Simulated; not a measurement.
## Li9S3N (Pm-3m): the host for defect calculations

Aim: the runs on the perfect crystal Li9S3N (Pm-3m) that a defect calculation needs first.

Calculated with an electronic-structure code; plane-wave PAW DFT, PBEsol; single point of the host's primitive cell on a dense mesh, in the first sound run; inputs show where later runs differ.

## 1. The starting structure

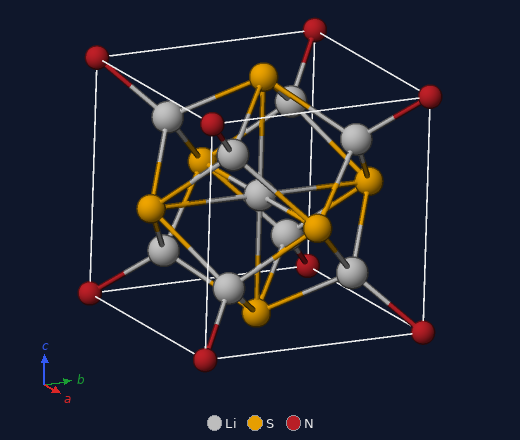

The starting structure, seen slightly off an axis (lithium light grey, sulfur orange, nitrogen red). Some periodic images of atoms are drawn too.

## 2. Primitive cell on a dense mesh

A dense mesh gives the host's converged energy, against which the supercell's sampling is tested.

The input, dense/input.yaml:

```yaml
crystal:
  lattice:
    - [5.4547280184, 0.0, 0.0]
    - [0.0, 5.4547280184, 0.0]
    - [0.0, 0.0, 5.4547280184]
  atoms:
    - { symbol: Li, position: [0.7830372633, 0.2169627367, 0.7830372633] }
    - { symbol: Li, position: [0.2169627367, 0.2169627367, 0.2169627367] }
    - { symbol: Li, position: [0.7830372633, 0.7830372633, 0.7830372633] }
    - { symbol: Li, position: [0.2169627367, 0.7830372633, 0.2169627367] }
    - { symbol: Li, position: [0.7830372633, 0.2169627367, 0.2169627367] }
    - { symbol: Li, position: [0.7830372633, 0.7830372633, 0.2169627367] }
    - { symbol: Li, position: [0.5, 0.5, 0.5] }
    - { symbol: Li, position: [0.2169627367, 0.7830372633, 0.7830372633] }
    - { symbol: Li, position: [0.2169627367, 0.2169627367, 0.7830372633] }
    - { symbol: S, position: [0.5, 0.5, 0.0] }
    - { symbol: S, position: [0.0, 0.5, 0.5] }
    - { symbol: S, position: [0.5, 0.0, 0.5] }
    - { symbol: "N", position: [0.0, 0.0, 0.0] }
basis:
  ecutwfc: 420
  xc_grid: 2
hamiltonian:
  xc: pbesol
kpoints:
  mp_grid: { grid: [5, 5, 5] }
scf:
  occupations: { method: fermi_dirac, width: 0.01 }
  max_iter: 80
```

Run with:

```sh
> dft run input.yaml --threads 4 --pin off --max-ram 7536MiB --backend cpu --events-out ev --progress --plain --runs-dir out
```

Numbers of over 12 decimals in the logs are rounded to 6 here.

Log:

```text
Engine: dft, x86_64-unknown-linux-gnu
Pseudopotentials: kind: paw
Pseudopotential: Li, paw, valence charge 3, recommended cutoff 420 eV (normal), Li.paw
Pseudopotential: S, paw, valence charge 6, recommended cutoff 420 eV (normal), S.paw
Pseudopotential: N, paw, valence charge 5, recommended cutoff 420 eV (normal), N.paw
Functional definition: PBEsol
  exchange = pbesol_x
  correlation = pbesol_c
Crystal: 13 atoms, lattice volume = 162.300 Å³
Basis set: ecut = 420 eV, 3191 PW (Γ), exchange–correlation on 80×80×80 points (8 copies of the dense FFT grid, shifted against one another)
Bands: 38, of which v1, the nominal top of the filled ones, is band 25 counted from 1 (24 counted from 0)
Symmetry: 48 space group operations
Space group: Pm-3m (ITA 221), of the structure as read, at distance tolerance 5.5e-5 Å
k-points: 10 of 125
Non-local potential: Li, projectors of the file, l = 0: 3, l = 1: 2, l = 2: 1
Non-local potential: S, projectors of the file, l = 0: 2, l = 1: 2, l = 2: 2
Non-local potential: N, projectors of the file, l = 0: 2, l = 1: 2, l = 2: 1
PAW form: soft (Blöchl's): semilocal exchange-correlation on the pseudo side does not see the compensation charge
PAW frozen core: S, regenerated for the run's functional, and the local potential with it (the file was generated under x = pbe(κ = 0.804, μ = 0.219515), c = pbe(β = 0.066725))
PAW frozen core: N, regenerated for the run's functional, and the local potential with it (the file was generated under x = pbe(κ = 0.804, μ = 0.219515), c = pbe(β = 0.066725))
PAW one-centre angular grid: Li, 110 points (default); XC on 64 Gauss nodes
PAW one-centre angular grid: S, 110 points (default); XC on 64 Gauss nodes
PAW one-centre angular grid: N, 110 points (default); XC on 64 Gauss nodes
Initial density: superposition of atomic densities (neutral atoms: chi_scale 0, normalization atom), corrected by the library's trained network
Initial wavefunctions: pseudopotential atomic-orbital guess
Functional: x = pbesol(κ = 0.804, μ = 0.123457), c = pbesol(β = 0.046)
SCF iter   1: F=—  HF=-4874.027602 eV  |F-HF|=—  |Δ(HF+E_count)|=         —  Δρ=5.75e-3  dr2=7.21e-2  ethr=1.77e-3  ⟨swp⟩=8.9  Hψ=2112  notcnv=0  defer=4
preconditioner: auto → Resta (q_TF=auto, 2.242 Å⁻¹)  ε∞=3.5  [insulator: Δε(μ)=2.255 eV  Ē_g=10.339 eV  σ=0.010 eV  W_gap=1.00  n_scr=26 (ndim 8)  ℏωp=16.5 eV  f_vac=0.000  D(μ)=0.00/eV (n_scr^D=0)  ε∞_Penn≈3.5]
SCF iter   2: F=—  HF=-4874.007653 eV  |F-HF|=—  |Δ(HF+E_count)|=   1.99e-2  Δρ=2.21e-3  dr2=1.22e-2  ethr=1.44e-4  ⟨swp⟩=2.0  Hψ=527  notcnv=0  defer=65
SCF iter   3: F=—  HF=-4874.003948 eV  |F-HF|=—  |Δ(HF+E_count)|=   3.70e-3  Δρ=4.28e-4  dr2=4.78e-4  ethr=2.43e-5  ⟨swp⟩=2.0  Hψ=465  notcnv=0  defer=13
automatic band count: iteration 3 solves 31 bands in place of 38: the levels show a gap, and the empty bands left out lie too high to hold charge; the band table lists the bands solved (type scf.n_extra_bands for more)
SCF iter   4: F=—  HF=-4874.003857 eV  |F-HF|=—  |Δ(HF+E_count)|=   9.14e-5  Δρ=8.03e-5  dr2=2.10e-5  ethr=9.56e-7  ⟨swp⟩=2.2  Hψ=461  notcnv=0  defer=13
SCF iter   5: F=—  HF=-4874.003882 eV  |F-HF|=—  |Δ(HF+E_count)|=   2.48e-5  Δρ=1.66e-5  dr2=6.30e-7  ethr=4.19e-8  ⟨swp⟩=2.0  Hψ=517  notcnv=0  defer=13
SCF iter   6: F=-4874.003882 eV  HF=-4874.003882 eV  |F-HF|=1.38e-9  |Δ(HF+E_count)|=   8.61e-9  Δρ=2.18e-6  dr2=6.52e-9  ethr=3.25e-10  ⟨swp⟩=3.0  Hψ=664  notcnv=0
SCF 1 converged in 6 iterations: F = -4874.003882 eV  dr2 = 6.52e-9
  greatest PAW one-centre occupation: 1.000 electrons in one spin orbital (limit 2), on the Li atom at site 8 (counted from 0), in its partial waves of l = 0
SCF converged after 6 iterations
Free energy (F): -4874.003882 eV
Harris-Foulkes:  -4874.003882 eV  (|F-HF|=1.38e-9)
Internal energy: -4874.003882 eV  (E = F + TS)
E sigma→0 (E₀):  -4874.003882 eV
Fermi energy:    4.869854 eV
--- Per-component energies (eV) ---
  E_band       = -743.187391
  E_kinetic    = 656.770340
  E_local      = -1589.579361  (includes V_loc(G=0)·N_el)
  E_nonlocal   = -166.897357
  E_hartree    = 483.298009
  E_xc         = -450.125751
  E_vxc        = -471.044491  (∫ρ·V_xc dr)
  E_paw        = -2051.347200  (= ΣΔE_a)
  E_vpaw       = -139.033575  (= ΣTr[D̂ρ^β])
  E_aug_tail   = 0.000258  (compensation charges beyond the density's cutoff)
  E_ewald      = -1756.336767
  E_core_change = 0.213947  (= ΣΔE_core)
  E_smearing   = -0.000000  (= −TS)
  E_closure    = 0.000000  (closes the sum)
  Σ components = -4874.003882   (vs F -4874.003882, Δ=0.00e0)
```

Run time: 2.6 s. Hardware: 4 threads of Intel Xeon Platinum 8488C (Sapphire Rapids), shared host; peak memory 0.56 GiB.

In the SCF lines HF is the Harris–Foulkes energy and dr2 the Hartree energy of the density residual, in eV; the loop may stop once dr2 is under the threshold and the program's other checks hold. Hψ counts applications of the Hamiltonian.

## 3. Self-consistent run

This step: plane-wave PAW DFT, PBEsol; single point of the defect-free supercell, a test of its k-points.

System of this step: Li9S3N (Pm-3m). The cell holds 78 atoms: 54 Li, 18 S and 6 N. Cell: a = 12.197 Å, b = 7.714 Å, c = 10.909 Å, α = 90.0°, β = 90.0°, γ = 108.4°.

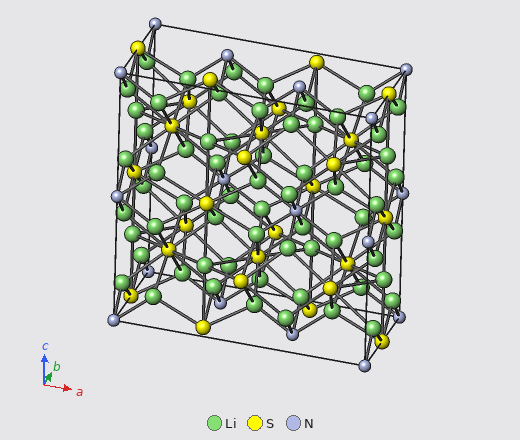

The cell of this step (lithium green, sulfur yellow, nitrogen light blue). Some periodic images of atoms are drawn too.

The input, pristine.sampling/input.yaml:

```yaml
crystal:
  lattice:
    - [10.9094560367, 5.4547280184, 0.0]
    - [-5.4547280184, 5.4547280184, 0.0]
    - [0.0, 0.0, 10.9094560367]
  atoms:
    - { symbol: Li, position: [0.0, 0.2169627367, 0.3915186316] }
    - { symbol: Li, position: [0.3333333333, 0.8836294034, 0.3915186316] }
    - { symbol: Li, position: [0.6666666667, 0.55029607, 0.3915186316] }
    - { symbol: Li, position: [0.1446418244, 0.0723209122, 0.1084813684] }
    - { symbol: Li, position: [0.4779751577, 0.7389875789, 0.1084813684] }
    - { symbol: Li, position: [0.8113084911, 0.4056542455, 0.1084813684] }
    - { symbol: Li, position: [0.1886915089, 0.5943457545, 0.3915186316] }
    - { symbol: Li, position: [0.5220248423, 0.2610124211, 0.3915186316] }
    - { symbol: Li, position: [0.8553581756, 0.9276790878, 0.3915186316] }
    - { symbol: Li, position: [0.0, 0.7830372633, 0.1084813684] }
    - { symbol: Li, position: [0.3333333333, 0.44970393, 0.1084813684] }
    - { symbol: Li, position: [0.6666666667, 0.1163705966, 0.1084813684] }
    - { symbol: Li, position: [0.0, 0.2169627367, 0.1084813684] }
    - { symbol: Li, position: [0.3333333333, 0.8836294034, 0.1084813684] }
    - { symbol: Li, position: [0.6666666667, 0.55029607, 0.1084813684] }
    - { symbol: Li, position: [0.1886915089, 0.5943457545, 0.1084813684] }
    - { symbol: Li, position: [0.5220248423, 0.2610124211, 0.1084813684] }
    - { symbol: Li, position: [0.8553581756, 0.9276790878, 0.1084813684] }
    - { symbol: Li, position: [0.0, 0.5, 0.25] }
    - { symbol: Li, position: [0.3333333333, 0.1666666667, 0.25] }
    - { symbol: Li, position: [0.6666666667, 0.8333333333, 0.25] }
    - { symbol: Li, position: [0.0, 0.7830372633, 0.3915186316] }
    - { symbol: Li, position: [0.3333333333, 0.44970393, 0.3915186316] }
    - { symbol: Li, position: [0.6666666667, 0.1163705966, 0.3915186316] }
    - { symbol: Li, position: [0.1446418244, 0.0723209122, 0.3915186316] }
    - { symbol: Li, position: [0.4779751577, 0.7389875789, 0.3915186316] }
    - { symbol: Li, position: [0.8113084911, 0.4056542455, 0.3915186316] }
    - { symbol: S, position: [0.0, 0.5, 0.0] }
    - { symbol: S, position: [0.3333333333, 0.1666666667, 0.0] }
    - { symbol: S, position: [0.6666666667, 0.8333333333, 0.0] }
    - { symbol: S, position: [0.1666666667, 0.3333333333, 0.25] }
    - { symbol: S, position: [0.5, 0.0, 0.25] }
    - { symbol: S, position: [0.8333333333, 0.6666666667, 0.25] }
    - { symbol: S, position: [0.1666666667, 0.8333333333, 0.25] }
    - { symbol: S, position: [0.5, 0.5, 0.25] }
    - { symbol: S, position: [0.8333333333, 0.1666666667, 0.25] }
    - { symbol: "N", position: [0.0, 0.0, 0.0] }
    - { symbol: "N", position: [0.3333333333, 0.6666666667, 0.0] }
    - { symbol: "N", position: [0.6666666667, 0.3333333333, 0.0] }
    - { symbol: Li, position: [0.0, 0.2169627367, 0.8915186316] }
    - { symbol: Li, position: [0.3333333333, 0.8836294034, 0.8915186316] }
    - { symbol: Li, position: [0.6666666667, 0.55029607, 0.8915186316] }
    - { symbol: Li, position: [0.1446418244, 0.0723209122, 0.6084813684] }
    - { symbol: Li, position: [0.4779751577, 0.7389875789, 0.6084813684] }
    - { symbol: Li, position: [0.8113084911, 0.4056542455, 0.6084813684] }
    - { symbol: Li, position: [0.1886915089, 0.5943457545, 0.8915186316] }
    - { symbol: Li, position: [0.5220248423, 0.2610124211, 0.8915186316] }
    - { symbol: Li, position: [0.8553581756, 0.9276790878, 0.8915186316] }
    - { symbol: Li, position: [0.0, 0.7830372633, 0.6084813684] }
    - { symbol: Li, position: [0.3333333333, 0.44970393, 0.6084813684] }
    - { symbol: Li, position: [0.6666666667, 0.1163705966, 0.6084813684] }
    - { symbol: Li, position: [0.0, 0.2169627367, 0.6084813684] }
    - { symbol: Li, position: [0.3333333333, 0.8836294034, 0.6084813684] }
    - { symbol: Li, position: [0.6666666667, 0.55029607, 0.6084813684] }
    - { symbol: Li, position: [0.1886915089, 0.5943457545, 0.6084813684] }
    - { symbol: Li, position: [0.5220248423, 0.2610124211, 0.6084813684] }
    - { symbol: Li, position: [0.8553581756, 0.9276790878, 0.6084813684] }
    - { symbol: Li, position: [0.0, 0.5, 0.75] }
    - { symbol: Li, position: [0.3333333333, 0.1666666667, 0.75] }
    - { symbol: Li, position: [0.6666666667, 0.8333333333, 0.75] }
    - { symbol: Li, position: [0.0, 0.7830372633, 0.8915186316] }
    - { symbol: Li, position: [0.3333333333, 0.44970393, 0.8915186316] }
    - { symbol: Li, position: [0.6666666667, 0.1163705966, 0.8915186316] }
    - { symbol: Li, position: [0.1446418244, 0.0723209122, 0.8915186316] }
    - { symbol: Li, position: [0.4779751577, 0.7389875789, 0.8915186316] }
    - { symbol: Li, position: [0.8113084911, 0.4056542455, 0.8915186316] }
    - { symbol: S, position: [0.0, 0.5, 0.5] }
    - { symbol: S, position: [0.3333333333, 0.1666666667, 0.5] }
    - { symbol: S, position: [0.6666666667, 0.8333333333, 0.5] }
    - { symbol: S, position: [0.1666666667, 0.3333333333, 0.75] }
    - { symbol: S, position: [0.5, 0.0, 0.75] }
    - { symbol: S, position: [0.8333333333, 0.6666666667, 0.75] }
    - { symbol: S, position: [0.1666666667, 0.8333333333, 0.75] }
    - { symbol: S, position: [0.5, 0.5, 0.75] }
    - { symbol: S, position: [0.8333333333, 0.1666666667, 0.75] }
    - { symbol: "N", position: [0.0, 0.0, 0.5] }
    - { symbol: "N", position: [0.3333333333, 0.6666666667, 0.5] }
    - { symbol: "N", position: [0.6666666667, 0.3333333333, 0.5] }
basis:
  ecutwfc: 420
  xc_grid: 2
hamiltonian:
  xc: pbesol
kpoints:
  mp_grid: { grid: [1, 1, 1] }
scf:
  occupations: { method: fermi_dirac, width: 0.01 }
  max_iter: 80
```

Log:

```text
[...]
Crystal: 78 atoms, lattice volume = 973.802 Å³
Basis set: ecut = 420 eV, 19067 PW (Γ), exchange–correlation on 180×108×150 points (8 copies of the dense FFT grid, shifted against one another)
Bands: 228, of which v1, the nominal top of the filled ones, is band 150 counted from 1 (149 counted from 0)
Symmetry: 48 space group operations
[...]
k-points: 1
[...]
SCF iter   1: F=—  HF=-29241.120302 eV  |F-HF|=—  |Δ(HF+E_count)|=         —  Δρ=4.46e-3  dr2=1.79e-1  ethr=1.77e-3  ⟨swp⟩=7.0  Hψ=1100  notcnv=0  defer=32
[...]
SCF iter   6: F=-29241.045215 eV  HF=-29241.045215 eV  |F-HF|=3.58e-8  |Δ(HF+E_count)|=   2.09e-7  Δρ=2.90e-6  dr2=1.13e-7  ethr=3.25e-10  ⟨swp⟩=2.0  Hψ=327  notcnv=0
SCF 1 converged in 6 iterations: F = -29241.045215 eV  dr2 = 1.13e-7
[...]
SCF converged after 6 iterations
Free energy (F): -29241.045215 eV
[...]
Internal energy: -29241.045215 eV  (E = F + TS)
E sigma→0 (E₀):  -29241.045215 eV
Fermi energy:    4.911698 eV
[...]
```

The job ended after 2.1 s (4 threads; peak memory 1.1 GiB; 7.2 s of CPU time).

Numbers from this step:

```yaml
energy_over_dense_mesh: 0.03818 eV/atom
```

(Continued in part 2 of 3.)

[Logs are printed without paths, hosts, clocks, repeated set-up lines and the standing remarks that a program may print on its own settings, such as how far it seeks lower states.]

[Hosts, paths, dates, database ids (printed as entryN), source tags and the programs' standing remarks are cut or masked in the printed files.]

[Runs of the host that timed out are not shown.]

[For some hosts the program warned that the k-mesh of the response run may be too coarse for force constants and the static dielectric constant; such warnings are not always shown.]
